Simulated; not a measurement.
GeNH$_{8}$ (charge +1): geometry relaxation (part 1 of 2)

System: GeNH$_{8}$, charge +1.
Method: RKS PBE-D4/def2-SVP.

Figures and captions count atoms from 1; the log counts them from 0 in places.

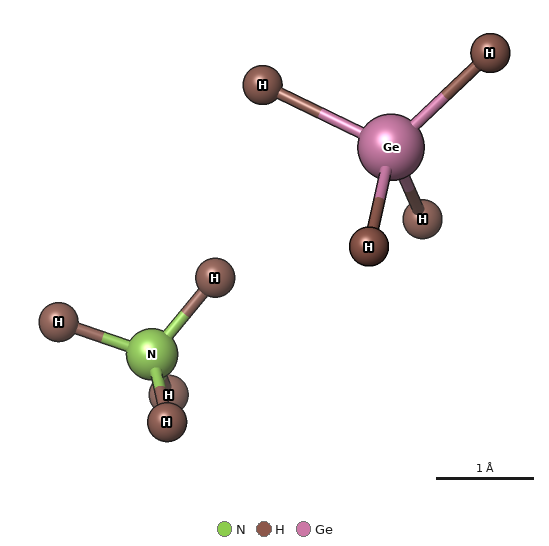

Fig. 1: The starting structure (ball-and-stick view, seen at an oblique angle). Sticks mark near contacts. Bond lengths as drawn: Ge–H 1.46 to 1.50 Å and H–N 1.03 to 1.04 Å.

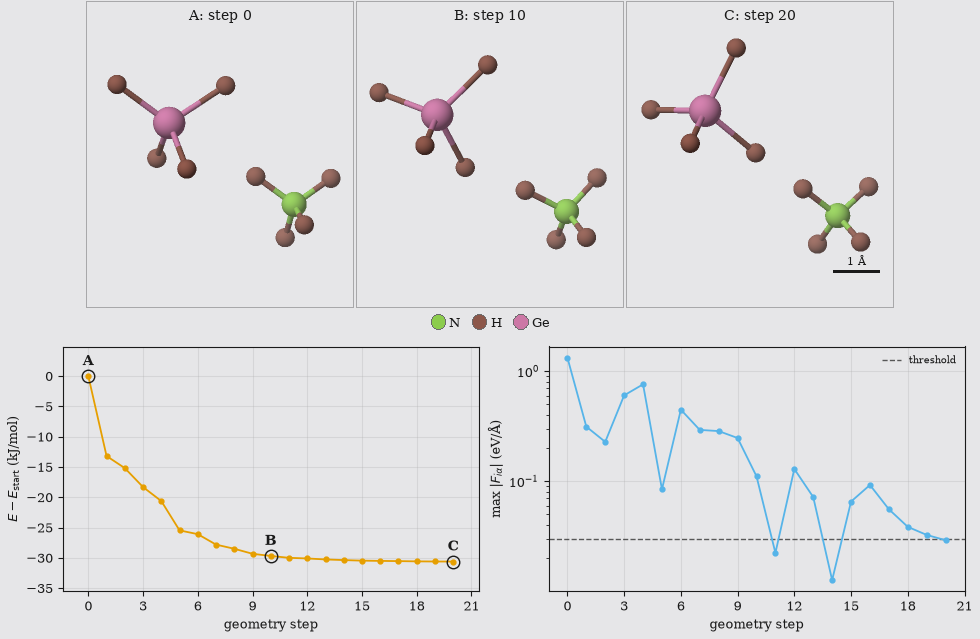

Fig. 2: Frames of the relaxation (ball-and-stick view, seen at a tilt) above the curves, on which the letters mark them (the first geometry is step 0 here and step 1 in the log).

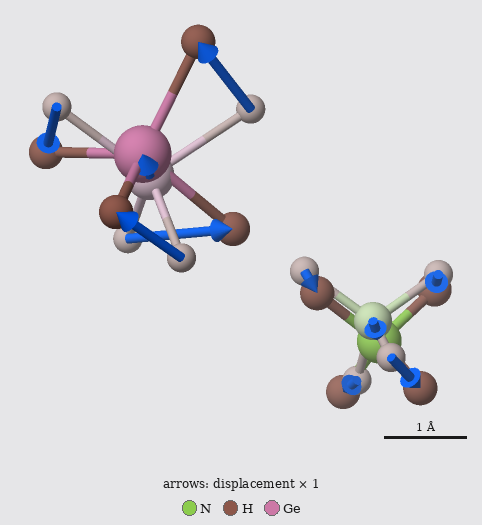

Fig. 3: Start (faint) and end (solid) with the displacements as blue arrows, at true length (ball-and-stick view, seen at a tilt). The two geometries are laid on each other by the best rigid fit. The atom that moves furthest after the best rigid fit is H7 (1.56 Å). Largest moves by element: H 1.56 Å, Ge 0.41 Å, N 0.39 Å. Among the contacts that change: Ge6–H7 1.504 → 1.593 Å, Ge6–H8 1.465 → 1.540 Å, Ge6–H10 1.492 → 1.540 Å, Ge6–H9 1.503 → 1.540 Å. Among the angles that change: H7–Ge6–H8 112.2° → 105.0°, H9–Ge6–H10 106.5° → 113.6°. The energy falls by 30.6 kJ/mol in 20 geometry steps. The largest force component goes from 1.3 to 0.029 eV/Å. (Atoms are counted from 1 in the order of the input.)

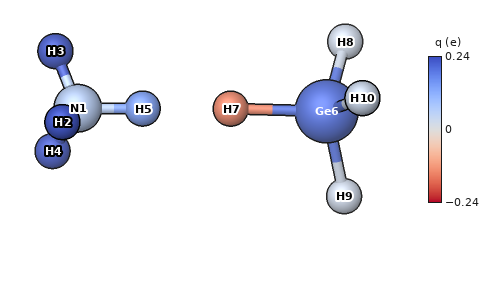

Fig. 4: Mulliken charges, as the colour of each atom (ball-and-stick view, seen at a tilt; atoms are numbered from 1 in the order of the input; Mulliken charges depend strongly on the basis). By element: N +0.06, H −0.14 to +0.22 and Ge +0.20 e.

These pictures come from the run below.

**The input**
```yaml
crystal:
  periodic: [false, false, false]
  atoms:
    - {symbol: N, position_ang: [0.040600, 0.018700, -1.716800]}
    - {symbol: H, position_ang: [-0.982100, -0.007500, -1.819000]}
    - {symbol: H, position_ang: [0.408800, 0.865600, -2.167300]}
    - {symbol: H, position_ang: [0.450600, -0.811900, -2.162200]}
    - {symbol: H, position_ang: [0.276200, 0.026700, -0.701900]}
    - {symbol: Ge, position_ang: [-0.046700, -0.018800, 1.768400]}
    - {symbol: H, position_ang: [0.819600, 1.052200, 1.165100]}
    - {symbol: H, position_ang: [0.077900, -0.073700, 3.226600]}
    - {symbol: H, position_ang: [0.390600, -1.298500, 1.113400]}
    - {symbol: H, position_ang: [-1.435600, 0.247200, 1.293700]}
basis:
  gaussian: {orbitals: def2-SVP}
total_charge: 1
hamiltonian: {xc: pbe, dispersion: d4}
relax: {f_tol: 0.03, max_steps: 250}
```

Launched with:
```bash
dft run in.yaml --threads 4 --pin off --events-out ev --progress --plain --max-ram 9574MiB
```

**The program's output**
```
Functional definition: PBE
  name "PBE"
  cite "Perdew, Burke & Ernzerhof, Phys. Rev. Lett. 77, 3865 (1996) doi:10.1103/PhysRevLett.77.3865"
  parent pbe
  parameter kappa = 0.804
  parameter beta = 0.06672455060314922
  exchange = pbe_x(kappa = kappa, mu = beta*pi^2/3)
  correlation = pbe_c(beta = beta)
987 factors; their error is unknown
mean field evaluation 1: about -58102.1489 eV, gradient 7.1e1 eV
mean field evaluation 2: about -58091.9540 eV, gradient 9.5e1 eV
mean field evaluation 4: about -58111.9497 eV, gradient 1.5e0 eV
mean field evaluation 8: about -58111.9575 eV, gradient 2.5e-2 eV
mean field evaluation 16: about -58111.9052 eV, gradient 3.9e-5 eV
mean field -58111.90516710 eV, -2135.5731252270 hartree, gradient 3.9e-5 eV, S^2 0.000000; 0 other end points of the search recorded, 0 dependent functions left out
the calculation of the forces begins
reference -58111.90520304 eV, -2135.5731265476 hartree; 23, 23 occupied and 63, 63 virtual orbitals, 987 factors
relax step   1: F+E_penalty+E_count = -58111.99169966 eV  Δ(F+E_penalty+E_count) = +0.000e0 eV  max|allowed force component| = 1.334e0 eV/Å  Δτ_max = 0.0000 Å  (24 SCF iters, accepted)
these checks for a lower state are left out or cut short: starts, cluster_reference, orbital_swaps, neighbouring_geometries, increment
987 factors; their error is unknown
mean field -58112.04429523 eV, -2135.5782380912 hartree, gradient 1.9e-5 eV, S^2 0.000000; 0 other end points of the search recorded, 0 dependent functions left out
[... from here on the field's lines of each further geometry are left out, up to the last ...]
relax step   2: F+E_penalty+E_count = -58112.12829345 eV  Δ(F+E_penalty+E_count) = -1.366e-1 eV  max|allowed force component| = 3.141e-1 eV/Å  Δτ_max = 0.1948 Å  (25 SCF iters, accepted)
relax step   3: F+E_penalty+E_count = -58112.14895453 eV  Δ(F+E_penalty+E_count) = -2.066e-2 eV  max|allowed force component| = 2.285e-1 eV/Å  Δτ_max = 0.1719 Å  (26 SCF iters, accepted)
relax step   4: F+E_penalty+E_count = -58112.18136565 eV  Δ(F+E_penalty+E_count) = -3.241e-2 eV  max|allowed force component| = 6.049e-1 eV/Å  Δτ_max = 0.1952 Å  (25 SCF iters, accepted)
relax step   5: F+E_penalty+E_count = -58112.20532220 eV  Δ(F+E_penalty+E_count) = -2.396e-2 eV  max|allowed force component| = 7.623e-1 eV/Å  Δτ_max = 0.1948 Å  (24 SCF iters, accepted)
relax step   6: F+E_penalty+E_count = -58112.25544147 eV  Δ(F+E_penalty+E_count) = -5.012e-2 eV  max|allowed force component| = 8.454e-2 eV/Å  Δτ_max = 0.2000 Å  (27 SCF iters, accepted)
relax step   7: F+E_penalty+E_count = -58112.26191438 eV  Δ(F+E_penalty+E_count) = -6.473e-3 eV  max|allowed force component| = 4.484e-1 eV/Å  Δτ_max = 0.1951 Å  (25 SCF iters, accepted)
relax step   8: F+E_penalty+E_count = -58112.27978045 eV  Δ(F+E_penalty+E_count) = -1.787e-2 eV  max|allowed force component| = 2.934e-1 eV/Å  Δτ_max = 0.1180 Å  (27 SCF iters, accepted)
relax step   9: F+E_penalty+E_count = -58112.28690089 eV  Δ(F+E_penalty+E_count) = -7.120e-3 eV  max|allowed force component| = 2.863e-1 eV/Å  Δτ_max = 0.1629 Å  (26 SCF iters, accepted)
relax step  10: F+E_penalty+E_count = -58112.29548415 eV  Δ(F+E_penalty+E_count) = -8.583e-3 eV  max|allowed force component| = 2.476e-1 eV/Å  Δτ_max = 0.1836 Å  (26 SCF iters, accepted)
relax step  11: F+E_penalty+E_count = -58112.29920378 eV  Δ(F+E_penalty+E_count) = -3.720e-3 eV  max|allowed force component| = 1.111e-1 eV/Å  Δτ_max = 0.0588 Å  (27 SCF iters, accepted)
relax step  12: F+E_penalty+E_count = -58112.30236483 eV  Δ(F+E_penalty+E_count) = -3.161e-3 eV  max|allowed force component| = 2.232e-2 eV/Å  Δτ_max = 0.0696 Å  (27 SCF iters, accepted)
relax step  13: F+E_penalty+E_count = -58112.30348178 eV  Δ(F+E_penalty+E_count) = -1.117e-3 eV  max|allowed force component| = 1.294e-1 eV/Å  Δτ_max = 0.1558 Å  (27 SCF iters, accepted)
relax step  14: F+E_penalty+E_count = -58112.30514368 eV  Δ(F+E_penalty+E_count) = -1.662e-3 eV  max|allowed force component| = 7.189e-2 eV/Å  Δτ_max = 0.0223 Å  (28 SCF iters, accepted)
relax step  15: F+E_penalty+E_count = -58112.30623462 eV  Δ(F+E_penalty+E_count) = -1.091e-3 eV  max|allowed force component| = 1.263e-2 eV/Å  Δτ_max = 0.0454 Å  (27 SCF iters, accepted)
relax step  16: F+E_penalty+E_count = -58112.30720408 eV  Δ(F+E_penalty+E_count) = -9.695e-4 eV  max|allowed force component| = 6.539e-2 eV/Å  Δτ_max = 0.1101 Å  (26 SCF iters, accepted)
relax step  17: F+E_penalty+E_count = -58112.30764246 eV  Δ(F+E_penalty+E_count) = -4.384e-4 eV  max|allowed force component| = 9.258e-2 eV/Å  Δτ_max = 0.0933 Å  (26 SCF iters, accepted)
relax step  18: F+E_penalty+E_count = -58112.30799562 eV  Δ(F+E_penalty+E_count) = -3.532e-4 eV  max|allowed force component| = 5.571e-2 eV/Å  Δτ_max = 0.0255 Å  (28 SCF iters, accepted)
relax step  19: F+E_penalty+E_count = -58112.30844579 eV  Δ(F+E_penalty+E_count) = -4.502e-4 eV  max|allowed force component| = 3.852e-2 eV/Å  Δτ_max = 0.0354 Å  (28 SCF iters, accepted)
relax step  20: F+E_penalty+E_count = -58112.30866449 eV  Δ(F+E_penalty+E_count) = -2.187e-4 eV  max|allowed force component| = 3.252e-2 eV/Å  Δτ_max = 0.0466 Å  (27 SCF iters, accepted)
the calculation of the forces begins
reference -58112.23637363 eV, -2135.5852968424 hartree; 23, 23 occupied and 63, 63 virtual orbitals, 987 factors
relax step  21: F+E_penalty+E_count = -58112.30876646 eV  Δ(F+E_penalty+E_count) = -1.020e-4 eV  max|allowed force component| = 2.911e-2 eV/Å  Δτ_max = 0.0414 Å  (27 SCF iters, accepted)
987 factors; their error is unknown
mean field evaluation 160: about -58090.5167 eV, gradient 9.8e1 eV
mean field -58112.23633639 eV, -2135.5852954738 hartree, gradient 8.4e-6 eV, S^2 0.000000; 1 other end points of the search recorded, 0 dependent functions left out
the calculation of the forces begins
reference -58112.23637363 eV, -2135.5852968423 hartree; 23, 23 occupied and 63, 63 virtual orbitals, 987 factors
Total energy: -58112.30880370 eV, -2135.5879585982 hartree
Atom 0 at     0.272279     0.277896    -1.987409 Å, force    -0.009241    -0.002985     0.024775 eV/Å
Atom 1 at    -0.645292     0.357966    -2.462674 Å, force     0.006341     0.003280     0.006093 eV/Å
Atom 2 at     0.820382     1.142792    -2.148787 Å, force    -0.005449    -0.014901     0.001009 eV/Å
Atom 3 at     0.787925    -0.534748    -2.371754 Å, force     0.003781     0.008069     0.001378 eV/Å
Atom 4 at     0.119793     0.140226    -0.932511 Å, force     0.003520     0.006890    -0.029106 eV/Å
Atom 5 at    -0.280470    -0.289286     2.059165 Å, force    -0.001152     0.000357    -0.014943 eV/Å
Atom 6 at    -0.091979    -0.038500     0.496910 Å, force    -0.001714    -0.002270     0.014501 eV/Å
Atom 7 at     0.857262     0.503000     2.729339 Å, force     0.002253    -0.001116    -0.000912 eV/Å
Atom 8 at    -0.155941    -1.814409     2.234775 Å, force     0.001352     0.002899     0.000568 eV/Å
Atom 9 at    -1.684057     0.255065     2.382946 Å, force     0.000310    -0.000223    -0.003364 eV/Å
Dipole moment:     0.333234     0.337127    -2.425380 e Å
```

**Trajectory as extended XYZ (Å, eV, eV/Å), 21 frames, from step=1 to step=21**
```
10
Properties=species:S:1:pos:R:3:forces:R:3 step=1 energy=-58111.99170
N     0.0406    0.0187   -1.7168   -0.0080  -0.0079   0.0779
H    -0.9821   -0.0075   -1.8190   -0.3784  -0.0090  -0.0479
H     0.4088    0.8656   -2.1673    0.1484   0.3412  -0.1507
H     0.4506   -0.8119   -2.1622    0.1609  -0.3245  -0.1423
H     0.2762    0.0267   -0.7019    0.1405   0.0065   0.2205
Ge   -0.0467   -0.0188    1.7684   -0.0095  -0.0077  -0.2107
H     0.8196    1.0522    1.1651    0.5704   0.7094  -0.3999
H     0.0779   -0.0737    3.2266    0.1394  -0.0463   1.3337
H     0.3906   -1.2985    1.1134    0.2862  -0.8590  -0.4145
H    -1.4356    0.2472    1.2937   -1.0499   0.1972  -0.2662
10
Properties=species:S:1:pos:R:3:forces:R:3 step=2 energy=-58112.12829
N     0.0727    0.0220   -1.7618   -0.0848   0.0146   0.2675
H    -0.9713   -0.0067   -1.7210    0.3042   0.0145  -0.0008
H     0.3798    0.8702   -2.2756   -0.0292  -0.0023   0.0458
H     0.4243   -0.8200   -2.2552   -0.0129  -0.0230   0.0312
H     0.4555    0.0431   -0.7762   -0.1405   0.0151  -0.2947
Ge   -0.0818   -0.0222    1.8064   -0.0643  -0.0348  -0.1259
H     0.8032    1.0779    1.1713    0.1094   0.1535  -0.1244
H     0.0849   -0.0748    3.3113    0.0730  -0.0014   0.3141
H     0.3624   -1.3425    1.1348    0.0373  -0.1727  -0.0858
H    -1.5296    0.2529    1.3660   -0.1921   0.0367  -0.0270
10
Properties=species:S:1:pos:R:3:forces:R:3 step=3 energy=-58112.14895
N     0.0894    0.0411   -1.6678    0.0512   0.0083  -0.1586
H    -0.9512    0.0079   -1.6162    0.2149   0.0125  -0.0142
H     0.3845    0.8467   -2.2612   -0.0756  -0.1768   0.1408
H     0.4435   -0.8456   -2.0863   -0.0690   0.1781   0.1089
H     0.4755    0.1571   -0.6897   -0.0734   0.0506  -0.1774
Ge   -0.0994   -0.0438    1.7095   -0.1275  -0.1471   0.2285
H     0.7714    1.0556    1.0112   -0.0139  -0.0324  -0.0740
H     0.1528   -0.0717    3.2275    0.0306   0.0385  -0.1128
H     0.3148   -1.3901    1.0348   -0.0368   0.0735   0.0357
H    -1.5814    0.2429    1.3382    0.0996  -0.0051   0.0232
10
Properties=species:S:1:pos:R:3:forces:R:3 step=4 energy=-58112.18137
N     0.1168    0.0866   -1.6713    0.3886  -0.0808  -0.3731
H    -0.9190    0.0256   -1.6386    0.0547  -0.0036  -0.0126
H     0.3963    0.8232   -2.3669   -0.1107  -0.4136   0.3452
H     0.5081   -0.8486   -1.9590   -0.2021   0.6049   0.1831
H     0.4722    0.3520   -0.6998   -0.1141  -0.0426  -0.1982
Ge   -0.1329   -0.0982    1.7300   -0.0610  -0.1779   0.1326
H     0.7075    0.9408    0.8778   -0.0428  -0.0459   0.0545
H     0.2567   -0.0302    3.2343   -0.0520   0.0416  -0.3797
H     0.2234   -1.4728    1.0687   -0.0690   0.1421   0.1550
H    -1.6292    0.2217    1.4249    0.2084  -0.0243   0.0932
10
Properties=species:S:1:pos:R:3:forces:R:3 step=5 energy=-58112.20532
N     0.1215    0.1272   -1.6879    0.1777  -0.1824  -0.2109
H    -0.9129    0.0261   -1.7820    0.2804  -0.0507   0.0017
H     0.4555    0.8078   -2.4104   -0.0670  -0.2811   0.2996
H     0.5871   -0.8117   -1.8388   -0.3728   0.7623   0.1490
H     0.3393    0.4943   -0.6966    0.0188  -0.2465  -0.3341
Ge   -0.1363   -0.1523    1.7281   -0.1006  -0.1371   0.3163
H     0.6807    0.8484    0.8117   -0.0273  -0.0333  -0.0376
H     0.3537    0.0300    3.1874   -0.0449  -0.0100  -0.2606
H     0.1455   -1.5817    1.1630   -0.0180   0.2132   0.0625
H    -1.6341    0.2119    1.5255    0.1537  -0.0343   0.0141
```

Run time: the run behind this (10 atoms in its input) took 9.5 s on 4 threads of Intel Xeon Platinum 8488C. The host was shared, and the program was a development build.
